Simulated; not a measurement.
# Ta2O5 (Pmmm): band gap by G0W0 on HSE06, part 2 of 2

Wanted: the gap of Ta2O5 (Pmmm) with a many-body correction, and the time that it takes.

HSE06, then G0W0 on it, plane waves, PAW. Known limits of the many-body steps: finite bands, screening cutoff and k mesh; no spin-orbit coupling in G0W0.

So far. Step 2 (The starting point: HSE06): Over mesh and listed points the gap is 1.476 eV, from k = (0.500, 0.500, 0.500) to k = (0.500, 0.000, 0.000). The least direct gap found is 1.823 eV, at k = (0.500, 0.500, 0.000).

In doubt: masses and optical values from hybrid runs of this build are listed as unsure (step 3), which bears on the screening that GW takes from such a start.

## Step 3: One-shot GW

G0W0 replaces the xc potential by a self-energy built once from the orbitals of the start. Levels are corrected in the window of bands that the input names, at points of the mesh.

This step: G0W0 on HSE06, plane waves, PAW.

The input, input.yaml:

```yaml
crystal:
  lattice:
    - [3.677, 0.0, 0.0]
    - [0.0, 3.897, 0.0]
    - [0.0, 0.0, 6.217]
  atoms:
    - { symbol: Ta, position: [0.5, 0.0, 0.5] }
    - { symbol: Ta, position: [0.0, 0.0, 0.0] }
    - { symbol: O, position: [0.0, 0.0, 0.3219194705] }
    - { symbol: O, position: [0.0, 0.0, 0.6780805295] }
    - { symbol: O, position: [0.5, 0.5, 0.5] }
    - { symbol: O, position: [0.5, 0.0, 0.0] }
    - { symbol: O, position: [0.0, 0.5, 0.0] }
kpoints:
  mp_grid: { grid: [4, 4, 4] }
hamiltonian:
  xc: hse06
scf:
  occupations: { method: fixed }
gw:
  n_empty_bands: 705
  ecut_chi: 230.0
  qp_bands: [v2, c2]
  qp_kpoints: band_edges
  screening: { model: contour_deformation }
```

Command:

```
$ dft run input.yaml --threads 3 --pin off --max-ram 92160MiB --backend cuda --events-out ev --progress --plain --runs-dir out --devices 1 --max-vram 13GiB  # rebuilt from the run's record
```

Numbers of over 12 decimals in the logs are rounded to 6 here.

What it wrote:

```text
GPUs: using 1 of 1 available (devices: 1).
[...]
GPU FFT provider: cuFFT
GPU libraries: cuBLAS 13.8.2, cuFFT 12.4.0, cuSOLVER 12.3.4
Crystal: 7 atoms, lattice volume = 89.085 Å³
Basis set: ecut = 420 eV, 1749 PW (Γ)
Bands: 35, of which v1, the nominal top of the filled ones, is band 28 counted from 1 (27 counted from 0)
Symmetry: 8 space group operations
[...]
k-points: 27 of 64
[...]
GPU buffer pool allocated for 30375 grid points (all kernels)
[...]
SCF iter   1: F=—  HF=-22706.740242 eV  |F-HF|=—  |Δ(HF+E_count)|=         —  Δρ=1.14e-2  dr2=1.53e-1  ethr=1.77e-3  ⟨swp⟩=6.6  Hψ=4256  notcnv=0
[...]
SCF iter   7: F=-22706.707300 eV  HF=-22706.707300 eV  |F-HF|=2.06e-7  |Δ(HF+E_count)|=   2.86e-7  Δρ=5.14e-5  dr2=1.19e-6  ethr=2.06e-8  ⟨swp⟩=3.0  Hψ=2251  notcnv=0
SCF 1 stopped early in 7 iterations: F = -22706.707300 eV  dr2 = 1.19e-6
[...]
GPU FFT provider: cuFFT
GPU libraries: cuBLAS 13.8.2, cuFFT 12.4.0, cuSOLVER 12.3.4
[...]
GPU buffer pool allocated for 30375 grid points (all kernels)
[...]
Frozen-core exchange: fock
SCF iter   1: F=—  HF=-22706.934587 eV  |F-HF|=—  |Δ(HF+E_count)|=         —  Δρ=1.53e-2  dr2=3.54e-1  ethr=2.12e-8  ⟨swp⟩=8.9  Hψ=6340  notcnv=0
[...]
SCF iter   7: F=-22706.851747 eV  HF=-22706.851747 eV  |F-HF|=8.53e-7  |Δ(HF+E_count)|=   2.69e-5  Δρ=6.50e-5  dr2=4.92e-6  ethr=2.12e-8  ⟨swp⟩=4.0  Hψ=2979  notcnv=0
SCF 2 stopped early in 7 iterations: F = -22706.851747 eV  dr2 = 4.92e-6
[...]
hybrid outer 1: dexx = +3.162e-2 eV, tail = 5.06e-5 eV
GPU FFT provider: cuFFT
GPU libraries: cuBLAS 13.8.2, cuFFT 12.4.0, cuSOLVER 12.3.4
GPU buffer pool allocated for 30375 grid points (all kernels)
[...]
Frozen-core exchange: fock
SCF iter   1: F=—  HF=-22706.851124 eV  |F-HF|=—  |Δ(HF+E_count)|=         —  Δρ=9.00e-5  dr2=7.00e-6  ethr=4.51e-7  ⟨swp⟩=3.3  Hψ=2214  notcnv=0
[...]
SCF iter   4: F=-22706.851124 eV  HF=-22706.851124 eV  |F-HF|=9.26e-9  |Δ(HF+E_count)|=   4.97e-8  Δρ=5.97e-6  dr2=2.33e-8  ethr=2.51e-11  ⟨swp⟩=2.4  Hψ=4376  notcnv=0
SCF 3 converged in 4 iterations: F = -22706.851124 eV  dr2 = 2.33e-8
[...]
NSCF: frozen V_eff on 27 k-points
Exchange-term sweep: 0 of 27 (spin, k) points
Exchange-term sweep: 2 of 27 (spin, k) points
Exchange-term sweep: 3 of 27 (spin, k) points
Exchange-term sweep: 5 of 27 (spin, k) points
Exchange-term sweep: 6 of 27 (spin, k) points
Exchange-term sweep: 7 of 27 (spin, k) points
Exchange-term sweep: 9 of 27 (spin, k) points
Exchange-term sweep: 10 of 27 (spin, k) points
Exchange-term sweep: 11 of 27 (spin, k) points
Exchange-term sweep: 13 of 27 (spin, k) points
Exchange-term sweep: 14 of 27 (spin, k) points
Exchange-term sweep: 15 of 27 (spin, k) points
Exchange-term sweep: 17 of 27 (spin, k) points
Exchange-term sweep: 18 of 27 (spin, k) points
Exchange-term sweep: 19 of 27 (spin, k) points
Exchange-term sweep: 21 of 27 (spin, k) points
Exchange-term sweep: 22 of 27 (spin, k) points
Exchange-term sweep: 23 of 27 (spin, k) points
Exchange-term sweep: 25 of 27 (spin, k) points
Exchange-term sweep: 26 of 27 (spin, k) points
Exchange-term sweep: 27 of 27 (spin, k) points
G₀W₀ screening: q 1/27
[... further progress lines ...]
[...]
Free energy (F): -22706.851124 eV
Frozen-core exchange: fock
[...]
Internal energy: -22706.851124 eV  (E = F + TS)
E sigma→0 (E₀):  -22706.851124 eV
Fermi energy:    8.211306 eV
[...]
--- Band table (eV; the first three rows and the last of 27) ---
  k-point 0: bands = [... 24 lower, 6.6380, 7.3126, 7.3851, 7.5268, 10.0318, 10.3069, 10.7070]
  k-point 1: bands = [... 24 lower, 5.9691, 7.0840, 7.3032, 7.5245, 10.3163, 10.4790, 10.8265]
  k-point 2: bands = [... 24 lower, 5.8828, 6.9734, 7.2942, 7.5220, 10.3257, 10.9453, 10.9643]
  k-point 26: bands = [... 24 lower, 4.9174, 5.5154, 7.2687, 8.2113, 10.6274, 12.7989, 13.1425]
  guard bands above this table: 4 of the run's 35 bands. The solve was not asked for them (output.publish_guard_bands: true or output.eigenvalues: true publishes all)
--- G₀W₀: contour deformation, 7 samples at zero and on the imaginary axis and 1 off it, 64 q-points, 705 empty bands' worth ---
  eigenvalues of the whole cell's RPA ε∞ on this k-mesh (on a slab, of 1 + 4πα/V) = 3.8488, 4.8235, 5.7896; static W/v taken at q = 0 is 0.191832
  gw.qp_kpoints: band_edges: 9 of 27 stored k-points solved, in 1 pass; an edge of the gap read off the rows below is read off those points alone
    valence top: of the k-points left out ik 17 came nearest to being solved in a further pass, in band 28 (counted from 1, as in the quasiparticle table): it holds the edge there only if its correction is more favourable than any solved in that band by at least 0.607 eV; those differ by 0.094 eV
    conduction bottom: of the k-points left out ik 3 came nearest to being solved in a further pass, in band 29 (counted from 1, as in the quasiparticle table): it holds the edge there only if its correction is more favourable than any solved in that band by at least 0.408 eV; those differ by 0.104 eV
    ik  band        ε_KS         Σx   Σc(E_QP)       V_xc       Z   E_QP_lin       E_QP  E_QP is
     0    27      7.3851   -25.8834     3.8225   -22.0100  0.7614     7.3341     7.3341  root
     0    28      7.5268   -26.2366     4.1337   -22.0203  0.7564     7.4441     7.4442  root
     0    29     10.0318   -10.8574    -5.0134   -15.9819  0.8011    10.1430    10.1428  root
     0    30     10.3069   -13.0347    -4.7781   -18.0645  0.8071    10.5594    10.5587  root
    15    27      7.3697   -25.8785     4.0434   -21.8324  0.7536     7.3671     7.3671  root
    15    28      7.5953   -26.0928     4.1373   -21.9008  0.7569     7.5406     7.5407  root
    15    29     10.4806   -11.8706    -5.2824   -17.2916  0.7881    10.6194    10.6191  root
    15    30     13.3261   -15.0046    -5.3512   -20.6089  0.7393    13.5810    13.5792  root
    18    27      6.8952   -27.9605     3.9493   -23.8287  0.7762     6.7122     6.7126  root
    18    28      7.1115   -24.8045     3.8514   -20.8424  0.7550     7.0008     7.0010  root
    18    29      9.6925   -12.4870    -4.6343   -17.3284  0.8056     9.9002     9.8997  root
    18    30      9.9603   -11.6386    -5.2463   -17.0325  0.7953    10.1082    10.1078  root
    19    27      6.9661   -27.8945     3.9446   -23.7852  0.7753     6.8011     6.8015  root
    19    28      7.0882   -24.7495     3.9167   -20.7193  0.7527     6.9745     6.9748  root
    19    29      9.7288   -12.5921    -4.6359   -17.4392  0.8048     9.9405     9.9400  root
    19    30     10.2506   -12.0286    -5.3149   -17.4986  0.7894    10.4060    10.4057  root
    20    27      7.0628   -27.8920     3.9788   -23.7751  0.7735     6.9245     6.9248  root
    20    28      7.0917   -24.7974     3.9472   -20.7389  0.7517     6.9803     6.9805  root
    20    29      9.7653   -12.6987    -4.6379   -17.5519  0.8040     9.9811     9.9806  root
    20    30     10.5343   -12.3207    -5.4415   -17.9198  0.7832    10.6923    10.6919  root
    21    27      7.3200   -25.5786     3.9767   -21.5657  0.7540     7.2838     7.2838  root
    21    28      7.5796   -25.6388     4.1537   -21.4080  0.7552     7.5025     7.5026  root
    21    29      9.9958   -11.6337    -5.2847   -17.0653  0.7949    10.1429    10.1425  root
    21    30     11.4813   -14.0122    -4.7010   -18.9910  0.7779    11.7604    11.7591  root
    24    27      7.3474   -25.8018     4.0325   -21.7561  0.7533     7.3342     7.3342  root
    24    28      8.2106   -26.5582     4.1320   -22.4063  0.7596     8.1906     8.1906  root
    24    29     10.0319   -11.5793    -5.3565   -17.0806  0.7946    10.1769    10.1766  root
    24    30     12.9768   -15.9179    -4.7788   -21.0860  0.7896    13.3682    13.3662  root
    25    27      7.3020   -25.9419     4.0526   -21.8950  0.7530     7.3077     7.3077  root
    25    28      8.2110   -26.5583     4.1320   -22.4063  0.7596     8.1910     8.1910  root
    25    29     10.3326   -12.0312    -5.4004   -17.5850  0.7881    10.4864    10.4860  root
    25    30     12.8759   -15.8134    -4.8599   -21.0572  0.7913    13.2617    13.2598  root
    26    27      7.2687   -26.0677     4.0711   -22.0178  0.7527     7.2899     7.2899  root
    26    28      8.2113   -26.5588     4.1319   -22.4069  0.7596     8.1914     8.1914  root
    26    29     10.6274   -12.3694    -5.5114   -18.0374  0.7814    10.7845    10.7841  root
    26    30     12.7989   -15.7609    -4.9194   -21.0603  0.7924    13.1808    13.1789  root
```

Elapsed: 4.2 min, on 1 × NVIDIA H100 80GB HBM3 (shared by 6 runs) with 3 threads of AMD EPYC 7R13 (Zen 3), shared host; peak memory 4 GiB.

Numbers from this step:

```
bands summed                                    : 733
RPA ε∞ on this mesh (eigenvalues)               : 3.849, 4.823, 5.790
plane waves in the screening matrix             : 699
q-points in the mesh                            : 64
G0W0 gap over the corrected points              : 1.708 eV
k of the valence top                            : -0.5, -0.5, -0.5
k of the conduction bottom                      : -0.5, 0, 0
starting gap on the mesh                        : 1.481 eV
Z at the valence top                            : 0.7596
Z at the conduction bottom                      : 0.8056
least direct G0W0 gap over the corrected points : 1.986 eV
```

Over 9 of 27 irreducible mesh points the G0W0 gap is 1.708 eV, from k = (-0.500, -0.500, -0.500) to k = (-0.500, 0.000, 0.000). The HSE06 gap of this run on the mesh is 1.481 eV. The two states that bound the G0W0 gap lie that far apart at the start, so the correction of the gap is 1.708 − 1.481 = +0.227 eV. The start of this run differs from the step before in mesh (4×4×2 and 4×4×4).

Labels follow the order of the start: v1 is the top filled band, c1 the lowest empty one; levels that stay degenerate share a row, the window can cut a multiplet, doubted levels are not marked in this list, bands outside the window were not corrected, and the list may be a part of the corrected levels. The levels before and after the correction (eV, zero at the valence-band top of each column):

```tsv
	conduction bottom	valence top
HSE06	1.48	0.00
G0W0	1.71	0.00
```

```tsv
	level	occupation	energy (eV)
HSE06	(-0.5 0 0) v2	2	-1.316
HSE06	(-0.5 0 0) v1	2	-1.100
HSE06	(-0.5 0 0) c1	0	1.481
HSE06	(-0.5 0 0) c2	0	1.749
HSE06	(-0.5 -0.5 -0.5) v2	2	-0.943
HSE06	(-0.5 -0.5 -0.5) v1	2	0.000
HSE06	(-0.5 -0.5 -0.5) c1	0	2.416
HSE06	(-0.5 -0.5 -0.5) c2	0	4.588
G0W0	(-0.5 0 0) v2	2	-1.479
G0W0	(-0.5 0 0) v1	2	-1.190
G0W0	(-0.5 0 0) c1	0	1.708
G0W0	(-0.5 0 0) c2	0	1.916
G0W0	(-0.5 -0.5 -0.5) v2	2	-0.901
G0W0	(-0.5 -0.5 -0.5) v1	2	0.000
G0W0	(-0.5 -0.5 -0.5) c1	0	2.593
G0W0	(-0.5 -0.5 -0.5) c2	0	4.988
```

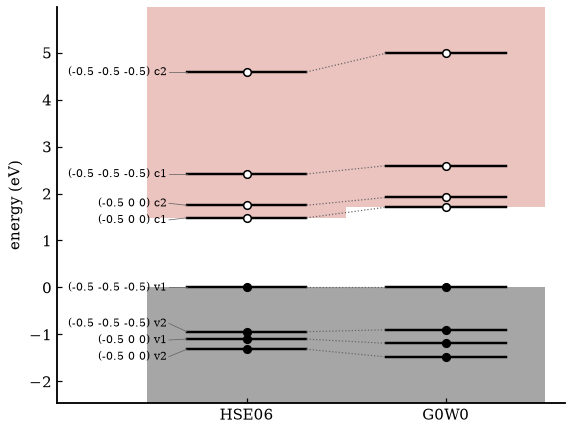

Levels before and after the correction. Shaded: valence and conduction bands. Filled marks are occupied levels, open marks empty ones.

The parts of the quasiparticle energy for the two states that bound the G0W0 gap, in eV on the run's own scale (QP = start + Σx + Σc − Vxc, with Σc at the quasiparticle energy):

```tsv
edge	k	band	start	Σx	Σc	Vxc	Z	QP
valence top	(-0.500, -0.500, -0.500)	28	8.211	−26.559	4.132	−22.407	0.760	8.191
conduction bottom	(-0.500, 0.000, 0.000)	29	9.693	−12.487	−4.634	−17.328	0.806	9.900
```

For a hybrid start, Vxc holds its share of exact exchange.

## Step 4: Side by side

Each gap is the least one over the points named; times are wall times on shared hosts, not benchmarks. A G0W0 time includes the run's own self-consistent start. Runs with listed points see these and the mesh alone, so an edge that moves elsewhere is missed. Symmetry makes (0.500, 0.500, 0.500) and (-0.500, -0.500, -0.500) one point. Symmetry makes (0.500, 0.000, 0.000) and (-0.500, 0.000, 0.000) one point.

```tsv
level	mesh	files, cutoff	bands summed, screening	points	gap (eV)	valence top	conduction bottom	least direct gap (eV)	time
HSE06	4×4×2	soft_2 PAW, 420 eV	-	mesh and listed points	1.476	(0.500, 0.500, 0.500)	(0.500, 0.000, 0.000)	1.823	26 s
G0W0@HSE06	4×4×4	soft_2 PAW, 420 eV	733, 230 eV	9 of 27 irreducible mesh points	1.708	(-0.500, -0.500, -0.500)	(-0.500, 0.000, 0.000)	1.986	4.2 min
```

## Step 5: Summary of results

```json
{"HSE06 gap over mesh and listed points": "1.476 eV, from k = (0.500, 0.500, 0.500) to k = (0.500, 0.000, 0.000)", "G0W0@HSE06 gap over 9 of 27 irreducible mesh points": "1.708 eV, from k = (-0.500, -0.500, -0.500) to k = (-0.500, 0.000, 0.000)", "GW settings": "4×4×4 mesh, 705 empty bands, screening to 230 eV", "known limits": "finite bands, screening cutoff and k mesh; no spin-orbit coupling in G0W0"}
```

What this shows: Over 9 of 27 irreducible mesh points the G0W0 gap is 1.708 eV, from k = (-0.500, -0.500, -0.500) to k = (-0.500, 0.000, 0.000). The HSE06 gap of this run on the mesh is 1.481 eV. The two states that bound the G0W0 gap lie that far apart at the start, so the correction of the gap is 1.708 − 1.481 = +0.227 eV. The valence state moves by 8.191 − 8.211 = −0.020 eV and the conduction state by 9.900 − 9.693 = +0.207 eV, on the run's own scale; how far single levels stand from their limit in bands is not shown. Both edges that HSE06 shows over mesh and listed points lie at k points where levels were corrected. Levels at other points were not corrected, so a lower G0W0 gap elsewhere in the zone is not ruled out. No second run with other bands and screening cutoff is shown, so the distance to the basis limit is not known. On another start, G0W0@LDA runs of this series (4×4×4 mesh, soft_2 PAW; not shown as steps) give 1.265 eV with 143 bands and 69 eV, 1.282 eV with 355 bands and 138 eV and 1.416 eV with 733 bands and 230 eV. The program doubts an edge level of G0W0@LDA with 355 bands (4×4×4, soft_2 PAW). G0W0 on other starts in this series, not shown as steps and not all at these settings: 1.416 eV on LDA (4×4×4, soft_2 PAW, 733 bands, 230 eV) and 1.950 eV on PBE0 (4×4×4, soft_2 PAW, 733 bands, 230 eV). Two runs of this series at another level, not shown as steps, test spin-orbit coupling. LDA+SOC against LDA: 0.099 − 0.223 = −0.124 eV. Mesh, set of files and cutoff are the same, but the valence top lies at another k point, so this need not be the shift of one pair of states. The spin-orbit run sees mesh and listed points alone, so its gap is an upper bound: the coupling can move an edge off these points, and the change over the zone, its sign included where it is small, is not known. The order of the bands was not checked, so with a gap cut this far they may have crossed. What spin-orbit coupling does to the G0W0 levels was not computed, so no sum with the G0W0 gap is formed. The G0W0 runs are scalar-relativistic. No pair of G0W0 runs that differ in the mesh alone is shown (4×4×4 is a supercell whose nearest images lie 15 Å apart), so the error from the mesh is not known here. G0W0 is shown with one set of atomic data (soft_2 PAW), so the error from the files is not known here.

[Paths, hosts, dates, memory and timing lines, banners, echoed tables and standing remarks are left out of the program output.]

[Logs are printed without paths, hosts, clocks, repeated set-up lines and the standing remarks that a program may print on its own settings, such as how far it seeks lower states.]

[Runs of the session that timed out or met a known fault of the program may be left out.]

[Cells called generated may have been cut or substituted from an entry of the Crystallography Open Database or the Materials Project.]

[Hosts, paths, dates, database ids (printed as entryN), source tags and the programs' standing remarks are cut or masked in the printed files.]

[Where an RPA ε∞ is given, it is that of the G0W0 mesh and is not shown converged in it. Names of k-points follow the symmetry that the program found, which can be lower than the space group named. Band edges on a path are those of the sampled points; other points can move an edge, and change direct to indirect where valleys lie close.]

[Hybrid gaps are those of their k-mesh and are not shown converged in it.]
